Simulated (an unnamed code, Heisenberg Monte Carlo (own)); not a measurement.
**Nickel: the spin model worked by hand**

The couplings of Nickel come from one DFT run. What ordering temperature do they give in mean field, and can the program's values be reproduced by hand?

Calculated with the unnamed code; PBEsol; plane-wave spin-polarised DFT, collinear, PAW, exchange couplings from one run's states; PAW set soft_1.

In doubt: couplings from runs with rigid moments are approximate, which bears on exchange couplings and what follows from them.

## (1) Starting point

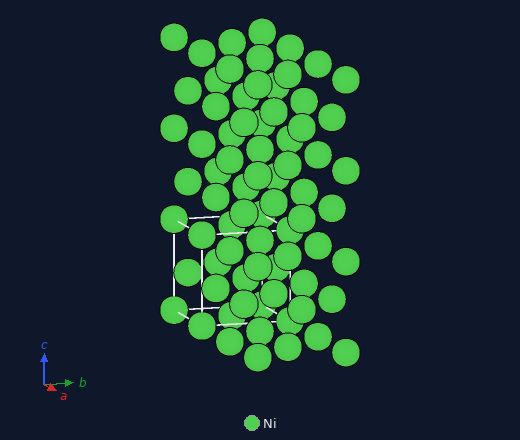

Start, viewed slightly off an axis; nickel green. 3×1×3 cells are drawn. This picture shows the conventional cell, with its axes. Some periodic images of atoms are drawn too.

## (2) Given

input.yaml reads:

```yaml
crystal:
  lattice:
    - [0.0, 1.761935, 1.761935]
    - [1.761935, 0.0, 1.761935]
    - [1.761935, 1.761935, 0.0]
  atoms:
    - { symbol: Ni, position: [0.0, 0.0, 0.0], spin: 0.7 }
magnetization:
  spin_polarized: true
kpoints:
  mp_grid: { grid: [20, 20, 20] }
  band_path:
    path:
      - [0.0, 0.0, 0.0]
      - [0.5, 0.0, 0.5]
      - [0.625, 0.25, 0.625]
      - [0.375, 0.375, 0.75]
      - [0.0, 0.0, 0.0]
      - [0.5, 0.5, 0.5]
      - [0.5, 0.25, 0.75]
    npoints: 11
hamiltonian:
  xc: pbesol
  pseudopotentials: { kind: paw, paw: { folder: soft_1 }, xc_functional: pbe }
scf:
  occupations: { method: fermi_dirac, width: 0.1 }
  lower_state_search: "off"
output:
  write_bands: true
  eigenstates:
    nscf_kmesh: { grid: [20, 20, 20] }
    top_band: c18
    exchange_couplings: { magnetic: [{ species: Ni }] }
checkpoint:
  read: ground.run
```

Command:

```
dft run input.yaml --threads 4 --pin off --max-ram 8192MiB --backend cpu --events-out ev --progress --plain --runs-dir out
```

Numbers of over 12 decimals in the logs are rounded to 6 here.

Output:

```text
[...]
k-point 0 ↑: bands = [... 5 lower, 15.2113, 15.2113, 15.2113, 16.3732, 16.3732, 41.0535, 44.9205, 44.9205, ... 1 higher]
  k-point 1 ↑: bands = [... 5 lower, 15.1856, 15.2336, 15.2336, 16.3636, 16.3636, 40.7524, 43.5312, 44.6427, ... 1 higher]
  k-point 2 ↑: bands = [... 5 lower, 15.1145, 15.2938, 15.2938, 16.3414, 16.3414, 39.2965, 42.3280, 44.0944, ... 1 higher]
  k-point 255 ↓: bands = [... 5 lower, 15.1407, 15.1407, 16.9098, 18.0214, 25.4230, 25.4230, 27.6774, 28.6774, ... 1 higher]
[key lines of the parts left out:]
SCF converged after 2 iterations
Magnetization: 0.6293 μB (9.3147 up, 8.6853 down)
Free energy (F): -5804.988524 eV
Fermi energy:    17.633517 eV
```

Wall time 2.2 min (4 threads of AMD EPYC 9R14 (Zen 4), shared host); peak memory 1.3 GiB; 8.8 min of CPU time.

This run about the ferromagnetic state, at constrained moments, gave the couplings below. The convention is E = −Σ J_ij e_i·e_j over ordered pairs of unit vectors, so every pair counts twice and J > 0 favours parallel moments. The Ni atoms that carry the moments see the same couplings, so one of them stands for all; s is +1 for neighbours whose moment is parallel in this state and −1 for opposed ones.

```csv
distance (Å),neighbours z,s,J (meV)
2.49,12,+1,5.67
3.52,6,+1,-1.06
4.32,24,+1,0.495
4.98,12,+1,-0.0593
5.57,24,+1,-0.0162
6.10,8,+1,-0.261
6.59,48,+1,0.169
7.05,6,+1,-0.0241
7.48,24,+1,-0.0179
7.48,12,+1,-0.39
```

Shells beyond 7.48 Å are left out: from this cut on the running sum stays, over the next shells, within 2.5 % of the sum out to 10.0 Å, so closeness to the program's value is partly built in; the exercise shows the formula.

## (3) Mean-field temperature

Replace the neighbours of one spin by their thermal mean, ⟨e_j⟩ = s_j m ẑ. Since each pair enters the energy twice, the spin feels E = −h e_z with h = 2 J₀ m and J₀ = Σ z s J. A classical unit vector in this field has m = L(h/k_BT), and the Langevin function starts as L(x) ≈ x/3. A solution with m ≠ 0 first appears where 2 J₀/(3 k_BT) = 1.

| distance (Å) | z × s × J | term (meV) | running J₀ (meV) | 2 J₀/3k_B (K) |
| --- | --- | --- | --- | --- |
| 2.49 | 12 × (+1) × (5.67) | 68.0 | 68.0 | 526 |
| 3.52 | 6 × (+1) × (-1.06) | -6.36 | 61.7 | 477 |
| 4.32 | 24 × (+1) × (0.495) | 11.9 | 73.6 | 569 |
| 4.98 | 12 × (+1) × (-0.0593) | -0.712 | 72.8 | 564 |
| 5.57 | 24 × (+1) × (-0.0162) | -0.389 | 72.5 | 561 |
| 6.10 | 8 × (+1) × (-0.261) | -2.09 | 70.4 | 544 |
| 6.59 | 48 × (+1) × (0.169) | 8.11 | 78.5 | 607 |
| 7.05 | 6 × (+1) × (-0.0241) | -0.145 | 78.3 | 606 |
| 7.48 | 24 × (+1) × (-0.0179) | -0.430 | 77.9 | 603 |
| 7.48 | 12 × (+1) × (-0.39) | -4.68 | 73.2 | 567 |

With k_B = 0.08617 meV/K: T = 2 × 73.23 / (3 × 0.08617) = 567 K. The program, summing all shells, gives 584 K.

## (4) Spin waves

A small precession e_i ∝ exp(iq·R_i) about the ferromagnet obeys ħω(q) = (2g/μ)[J(0) − J(q)], without damping, with g = 2, μ = 0.6298 the moment in Bohr magnetons that a rotation carries, and J(q) = Σ J cos(q·R). At the point X, q = (0.500, 0.000, 0.500) in fractions of the reciprocal vectors:

| distance (Å) | z | Σ cos(q·R) | (z − Σ cos) × J (meV) |
| --- | --- | --- | --- |
| 2.49 | 12 | -4.00 | 90.7 |
| 3.52 | 6 | 6.00 | 0 |
| 4.32 | 24 | -8.00 | 15.8 |
| 4.98 | 12 | 12.00 | 0 |
| 5.57 | 24 | -8.00 | -0.518 |
| 6.10 | 8 | 8.00 | 0 |
| 6.59 | 48 | -16.00 | 10.8 |
| 7.05 | 6 | 6.00 | 0 |
| 7.48 | 24 | -8.00 | -0.573 |
| 7.48 | 12 | -4.00 | -6.24 |

The sum is 110 meV, so ħω = 4 × 110.0 / 0.6298 = 699 meV. The program's branch has 691 meV there.

## (5) Spin-wave stiffness

For small q, 1 − cos(q·R) ≈ (q·R)²/2, and the mean over directions gives q²R²/6. So ħω = D q² with D = (4/μ) Σ z J R²/6 = 547 meV Å² from the listed shells; the program's fit gives 726 meV Å². The weight R² lets far shells count more here than in J₀, so the short table is less accurate for D.

## (6) Outcome

| Property | Result |
| --- | --- |
| J₀ from the table | 73.2 meV |
| mean-field temperature by hand | 567 K |
| mean-field temperature of the program | 584 K |
| magnon at X, by hand and by the program | 699 and 691 meV |
| spin-wave stiffness, by hand and by the program | 547 and 726 meV Å² |

In words: The table gives J₀ = 73.2 meV and a mean-field temperature of 567 K, 3.0 % from the program's value. Summed by distance, the neighbours at 2.49 Å support the order most, with 68.0 meV. The negative terms, 7 of 10, work against the order and lower J₀ by 14.8 meV together. Fluctuations lower the estimate: 473 K by Tyablikov, 448 K by Monte Carlo (own code), smoothed heat-capacity peak and 499 K by its susceptibility peak, against 584 K in mean field.

**Limits.** In sibling runs with other settings (the kind of rotation and strain; 1 of 7 at rigid moments) the mean-field temperature, where this order stays the lowest by its couplings, runs from 408 to 631 K. This exercise is set only for crystals whose listed pairs give the program's mean-field value within 4 %, so that agreement is no test of the method. Temperatures are for classical spins of fixed length. Moments collapsed or turned in other starts, so a Heisenberg model is a rough guide here. The cell is a database entry; whether it is the phase that this substance takes at low temperature was not checked, so the results belong to this structure alone. The program's own search for lower states was off in the run that this rests on.

[Logs and program files are shortened in this print: banners, set-up blocks, solver, clock and traceback lines can be left out without a mark of their own.]

[Logs are printed without paths, hosts, clocks, repeated set-up lines and the standing remarks that a program may print on its own settings, such as how far it seeks lower states.]

[Hosts, paths, dates, database ids (printed as entryN), source tags and the programs' standing remarks are cut or masked in the printed files.]

[Where a cell is said to come from a database of computed structures, the database is the Materials Project.]
